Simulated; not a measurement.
# The substitutional impurity C_N in Si3N4 (P6_3/m) at charge +1, part 2 of 2

Aim: the structure, spin and electronic states of C_N in Si3N4 (P6_3/m) with charge +1. The model is a cell of 126 host atoms with 1 N taken out and 1 C put in.

Plane-wave PAW DFT, PBEsol; relaxation and single points of a defect supercell at fixed charge in a uniform background.

So far: Starting point; Relaxation, PBEsol.

## (2) Relaxation, PBEsol (continued)

Level of this step: plane-wave PAW DFT, PBEsol; relaxation of all atoms of a defect supercell at fixed charge in a uniform background; PAW set soft_1.

The steps of the relaxation:

| step | energy less that of the first step (eV) | largest force component (eV/Å) |
| --- | --- | --- |
| 1 | 0.0000 | 3.6475 |
| 2 | -3.3694 | 2.0779 |
| 3 | -5.3602 | 0.1833 |
| 4 | -5.3818 | 0.1669 |
| 5 | -5.3858 | 0.0506 |
| 6 | -5.3866 | 0.0179 |

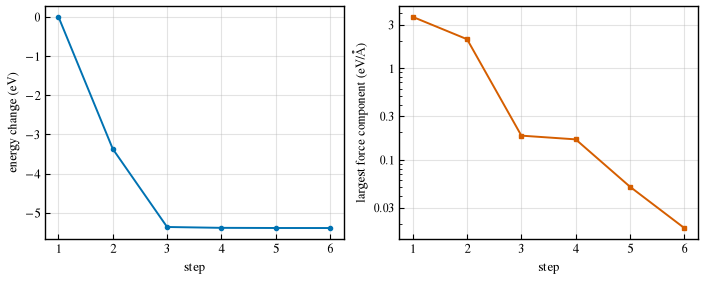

Energy and largest force along the relaxation.

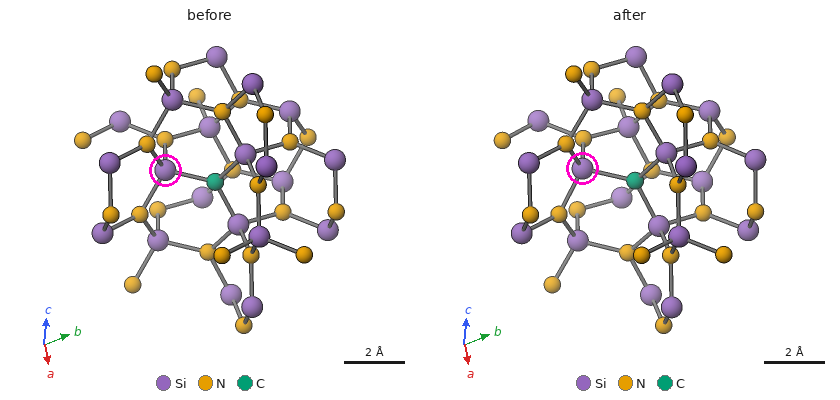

Before and after: the atoms that start within 5 Å of the centre. Si56, which moves most, is ringed if it is among them.

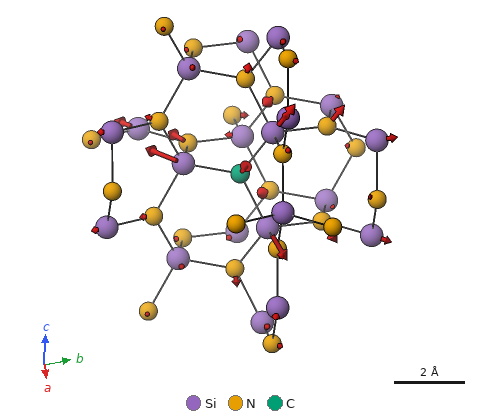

Displacements in the relaxation from the typed sites near the centre, exaggerated; the longest in the cell stands for 0.11 Å.

The atoms that moved most (Å, from the sites as typed, ahead of the random displacement):

| atom | dx | dy | dz | length |
| --- | --- | --- | --- | --- |
| Si56 | -0.034 | -0.101 | 0.000 | 0.106 |
| Si59 | -0.012 | 0.037 | -0.059 | 0.071 |
| Si101 | -0.013 | 0.035 | 0.059 | 0.070 |
| N62 | -0.033 | -0.058 | 0.000 | 0.067 |
| C83 | -0.059 | -0.013 | 0.000 | 0.060 |
| Si52 | -0.013 | -0.052 | 0.001 | 0.054 |
| N66 | -0.016 | 0.025 | -0.040 | 0.050 |
| N108 | -0.017 | 0.024 | 0.040 | 0.049 |

The largest force component ends at 0.0179 eV/Å, within the tolerance of 0.02 eV/Å. The energy fell by 5.39 eV, counted from the randomly displaced start.

Neighbours of C83 at the end:

| atom | distance (Å) |
| --- | --- |
| Si101 | 1.815 |
| Si59 | 1.816 |
| Si56 | 1.831 |
| N62 | 2.807 |
| N74 | 2.845 |
| N116 | 2.846 |
| N123 | 2.866 |
| N81 | 2.866 |
| N108 | 2.876 |
| N66 | 2.877 |

## (3) Single point on the relaxed structure

The relaxed structure is kept and the sampling changed to a 2×2×2 shifted mesh. This run also reports how far each state near the gap is spread.

The sampling is now a 2×2×2 shifted mesh.

Input file qp1.point/input.yaml:

```yaml
crystal:
  checkpoint: "../qp1.relax.run"
  host: checkpoint
total_charge: 1
basis:
  ecutwfc: 420
  xc_grid: 2
hamiltonian:
  xc: pbesol
  pseudopotentials: { kind: paw, paw: { folder: soft_1 }, xc_functional: pbe }
kpoints:
  mp_grid: { grid: [2, 2, 2], shift: [0.5, 0.5, 0.5] }
scf:
  occupations: { method: fermi_dirac, width: 0.01 }
  max_iter: 60
output:
  forces: true
  eigenvalues: true
  charged_corrections:
    epsilon: [4.29, 4.29, 4.37]
    static_epsilon: [8.29, 8.29, 8.25]
    defect_position: [0.576408, 0.453208, 0.583333]
  eigenstates: { localisation: true }
  populations: true
  band_densities: [{ bands: [v1, v1] }, { bands: [c1, c1] }]
  write_density: true
  write_potential: true
  volumetric_format: npy
checkpoint:
  read: "../qp1.relax.run"
  write: "../qp1.point.run"
  compress: false
  write_wavefunctions: false
  write_every: 100000
```

Command:

```
dft run input.yaml --threads 8 --pin off --max-ram 22609MiB --backend cpu --events-out ev --progress --plain --runs-dir out
```

Numbers of over 12 decimals in the logs are rounded to 6 here.

The program printed:

```text
[...]
crystal.checkpoint: the structure is that of <dir>, a `relax` run, at its step 6: its result, under pbesol at a charge of 1 e; 126 atoms read, 0 with a starting moment; crystal.structure_sha256 for this input is
[...]
Crystal: 126 atoms, lattice volume = 1318.628 Å³
Basis set: ecut = 420 eV, 25805 PW (Γ), exchange–correlation on 180×180×120 points (8 copies of the dense FFT grid, shifted against one another)
Bands: 413, of which v1, the nominal top of the filled ones, is band 287 counted from 1 (286 counted from 0)
Symmetry: 1 space group operations
[...]
k-points: 4 of 8 (time reversal used)
[...]
Stability of the state it starts from, as read at its close in the unpolarized treatment: not read negative (Ritz values of 1 − χ₀K, real part plus size of imaginary part, from 1.1 to 1.5, by its mixing steps under no symmetry)
[...]
iter 1 solved again at ethr=2.23e-5 eV; its pass at ethr=3.10e-3 eV (dr2=1.28e-1 eV) is discarded
[...]
SCF iter   9: F=-60836.804054 eV  HF=-60836.804054 eV  |F-HF|=3.51e-9  |Δ(HF+E_count)|=   3.25e-8  Δρ=8.89e-7  dr2=1.29e-8  ethr=1.74e-11  ⟨swp⟩=16.0  Hψ=11951  notcnv=0
SCF 1 converged in 9 iterations: F = -60836.804054 eV  dr2 = 1.29e-8
[...]
SCF converged after 9 iterations
Free energy (F): -60836.804054 eV
[...]
Internal energy: -60836.803985 eV  (E = F + TS)
E sigma→0 (E₀):  -60836.804019 eV
Entropy (-TS):   -0.000069 eV (-0.001 meV/atom)
Fermi energy:    8.055949 eV
[...]
--- Forces (eV/Å), atoms counted from 1 ---
  atom   1  Si    -0.03664157    -0.01405896    -0.03447151
  atom   2  Si     0.01013640     0.01993604     0.03240151
  [... 53 atoms left out ...]
  atom  56  Si    -0.00780556     0.11496476    -0.01500988
  [... 2 atoms left out ...]
  atom  59  Si    -0.01875760    -0.06663380     0.08431021
  [... 2 atoms left out ...]
  atom  62  N     -0.02438438    -0.05760747     0.00368470
  [... 11 atoms left out ...]
  atom  74  N      0.03952721    -0.04903461    -0.01174659
  [... 6 atoms left out ...]
  atom  81  N      0.04035253     0.04454846    -0.01699432
  [... 1 atom left out ...]
  atom  83  C      0.01936041    -0.01830581    -0.00394895
  [... 17 atoms left out ...]
  atom 101  Si    -0.01142971    -0.04295557    -0.07940229
  [... 6 atoms left out ...]
  atom 108  N     -0.02716696     0.04919250    -0.00487794
  [... 7 atoms left out ...]
  atom 116  N      0.02736790    -0.04178352     0.01616066
  [... 6 atoms left out ...]
  atom 123  N      0.04954315     0.03625264     0.00996358
  [... 3 atoms left out ...]
  max |Σ_I F_I| component: 5.23e-6 eV/Å
[...]
F Makov-Payne    = n/a  (the rows are of the electrons' constant alone; dft place-levels tells what screens the charge)
[...]
--- Band table (eV) ---
[...]
[... further k-points left out ...]
--- Löwdin populations: 126 sites ---
  site symbol       q [e]
     0     Si      2.6377
     1     Si      2.6400
  [... 53 atoms left out ...]
    55     Si      2.7052
  [... 2 atoms left out ...]
    58     Si      2.7044
  [... 2 atoms left out ...]
    61      N      5.9071
  [... 11 atoms left out ...]
    73      N      5.8704
  [... 6 atoms left out ...]
    80      N      5.8747
  [... 1 atom left out ...]
    82      C      4.7318
  [... 17 atoms left out ...]
   100     Si      2.7047
  [... 6 atoms left out ...]
   107      N      5.8920
  [... 7 atoms left out ...]
   115      N      5.8708
  [... 6 atoms left out ...]
   122      N      5.8744
  [... 3 atoms left out ...]
  spilling = 0.014017 (of n_electrons = 574.000000)
--- Band densities, each state counted as filled ---
  window                                       electrons  max residual (eV)  cut levels
  bands: [v1, v1]                               2.000000             1.6e-9           0
  bands: [c1, c1]                               2.000000             9.0e-5           0
```

Elapsed: 2.3 min, on 8 threads of Arm Neoverse V2, shared host; peak memory 9.1 GiB.

Under PBEsol at a 2×2×2 shifted mesh the largest force component on this structure is 0.11 eV/Å, so it isn't at rest in these settings.

States next to the filling edge at the first k-point, on the run's own zero (eigenstates.tsv). The participation number counts the atoms that a state is spread over, of 126; bands count from 0.

| spin | band | energy (eV) | occupation | participation | largest share on | share |
| --- | --- | --- | --- | --- | --- | --- |
| both | 281 | 7.556 | 2.00 | 21.2 | N22 | 0.08 |
| both | 282 | 7.620 | 2.00 | 62.2 | N120 | 0.03 |
| both | 283 | 7.701 | 2.00 | 36.5 | N62 | 0.07 |
| both | 284 | 7.770 | 2.00 | 30.7 | N106 | 0.06 |
| both | 285 | 7.790 | 2.00 | 57.0 | N23 | 0.05 |
| both | 286 | 7.870 | 2.00 | 52.5 | N63 | 0.05 |
| both | 287 | 8.135 | 0.00 | 5.4 | C83 | 0.42 |
| both | 288 | 12.672 | 0.00 | 111.0 | Si5 | 0.02 |
| both | 289 | 12.704 | 0.00 | 110.1 | Si7 | 0.02 |
| both | 290 | 12.714 | 0.00 | 105.4 | Si9 | 0.02 |
| both | 291 | 12.975 | 0.00 | 93.3 | Si5 | 0.02 |

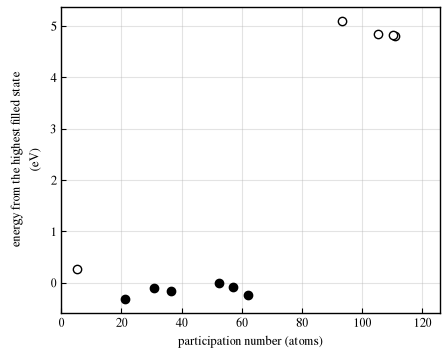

States next to the filling edge at the first k-point: energy against spread. Filled marks are occupied, open marks empty.

Under PBEsol at the first k-point of a 2×2×2 shifted mesh, the highest filled state is spread over 53 of 126 atoms, and the lowest empty one, 0.26 eV above it, is spread over 5 of 126 atoms.

Valence electrons by atom (Löwdin), nearest atoms first, with the excess over far atoms of the same element, which can also hold differences between inequivalent host sites (the log counts sites from 0):

| atom | distance from the centre (Å) | electrons | excess |
| --- | --- | --- | --- |
| C83 | 0.06 | 4.732 | - |
| Si101 | 1.81 | 2.705 | 0.066 |
| Si59 | 1.81 | 2.704 | 0.066 |
| Si56 | 1.84 | 2.705 | 0.067 |
| N123 | 2.83 | 5.874 | -0.023 |
| N81 | 2.83 | 5.875 | -0.023 |
| N74 | 2.83 | 5.870 | -0.027 |
| N116 | 2.83 | 5.871 | -0.027 |

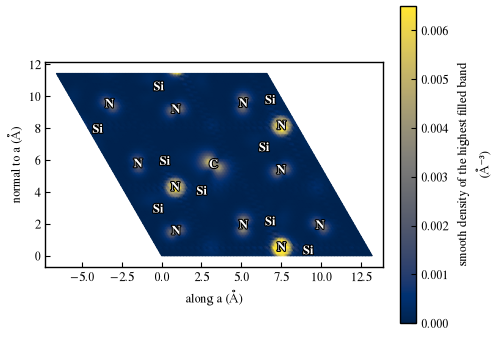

Smooth density of the highest filled band in the ab plane at fractional z = 0.583, through the centre, with atoms of Si and N and C within 0.45 Å of it.

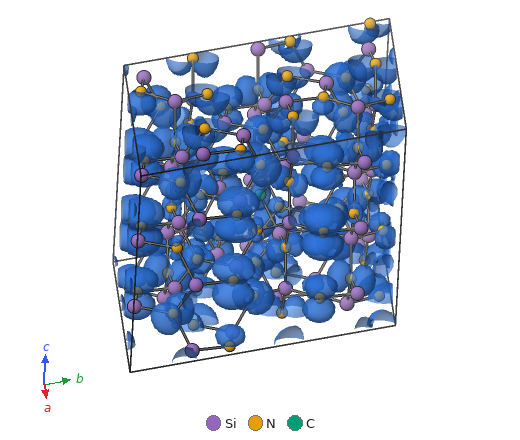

Surface of smooth density of the highest filled band = 0.0033 Å⁻³, which holds about 70 % of the integral of its size. Bonds to atoms that aren't drawn are left out.

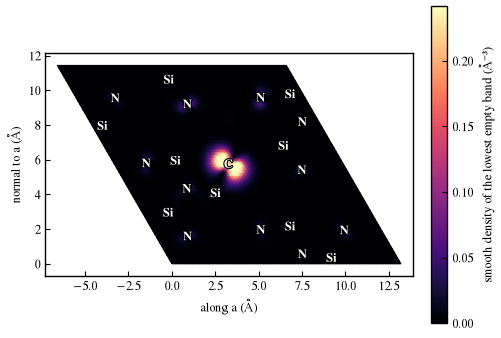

Smooth density of the lowest empty band in the ab plane at fractional z = 0.583, through the centre, with atoms of Si and N and C within 0.45 Å of it.

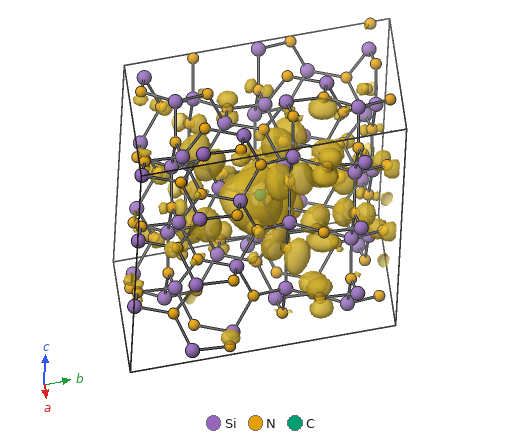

Surface of smooth density of the lowest empty band = 0.0064 Å⁻³, which holds about 70 % of the integral of its size. Bonds to atoms that aren't drawn are left out.

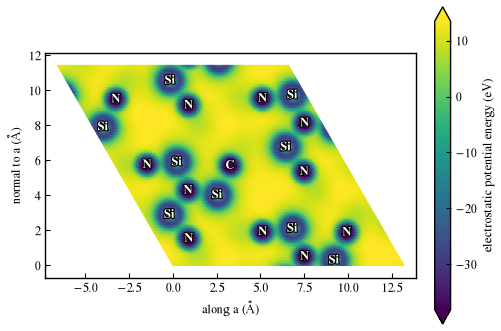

Electrostatic potential energy in the ab plane at fractional z = 0.583, through the centre, with atoms of Si and N and C within 0.45 Å of it. With pseudopotentials it is smooth inside the atoms' cores, unlike the true potential.

From the caveats of place-levels on the PBEsol run of this state at a 2×2×2 shifted mesh, each cut to its opening words:

- charge +1: a band-filling correction moves a carrier to the host's band edge, which changes its energy by -0.132 eV

## (4) Outcome

- charge: +1
- total moment: none, the run has no spin polarisation
- energy gained in the first finished relaxation of this state as set up: 5.39 eV, from the randomly displaced start
- largest displacement from the ideal sites: 0.11 Å
- neighbours of C83: Si 1.82, Si 1.82, Si 1.83, N 2.81, N 2.84, N 2.85, N 2.87, N 2.87, N 2.88, N 2.88 Å
- move of C83 off its site: 0.06 Å
- highest filled state at the first k-point: spread over 53 of 126 atoms
- lowest empty state at the first k-point: 0.26 eV above it, spread over 5 of 126 atoms

What this shows: At charge +1 the cell relaxes by 5.39 eV from its start (a figure that depends in part on that start) in its first finished relaxation; after the last one (PBEsol) atoms stand up to 0.11 Å from the ideal sites; at the first k-point the highest filled state is spread over 53 of 126 atoms and the lowest empty one lies 0.26 eV above it. place-levels (PBEsol) holds charge +1 at 0 μB (lowest) and 2 μB (0.04 eV over the lowest), and puts (+1/0) at -0.14 eV (with band filling) above the valence top, with a gap of 4.19 eV. The energy fell by 5.387 eV from the randomly displaced start; against the sites as typed, Si56 ends farthest off, by 0.11 Å. Against a neutral run at the same places, place-levels reads the difference in charge as narrow (1.23 Å where it is widest against the cell, wide from 1.51 Å); the carrier so read can be that of either run. Under PBEsol at a 2×2×2 shifted mesh, the place-levels run that reads this state adds a band-filling term of -0.13 eV, which it does where it finds carriers beyond a band edge of the host. What this leaves open: the images are only 8.7 Å apart; PBEsol makes the gap too small and tends to spread out bound carriers; force components of up to 0.11 eV/Å remain in a run at the final settings.

[Logs are printed without paths, hosts, clocks, repeated set-up lines and the standing remarks that a program may print on its own settings, such as how far it seeks lower states.]

[Hosts, paths, dates, database ids (printed as entryN), source tags and the programs' standing remarks are cut or masked in the printed files.]

[A defect's name tells the site on which it was built; relaxed atoms can leave that site.]

[For some hosts the program warned that the k-mesh of the response run may be too coarse for force constants and the static dielectric constant; such warnings are not shown here.]
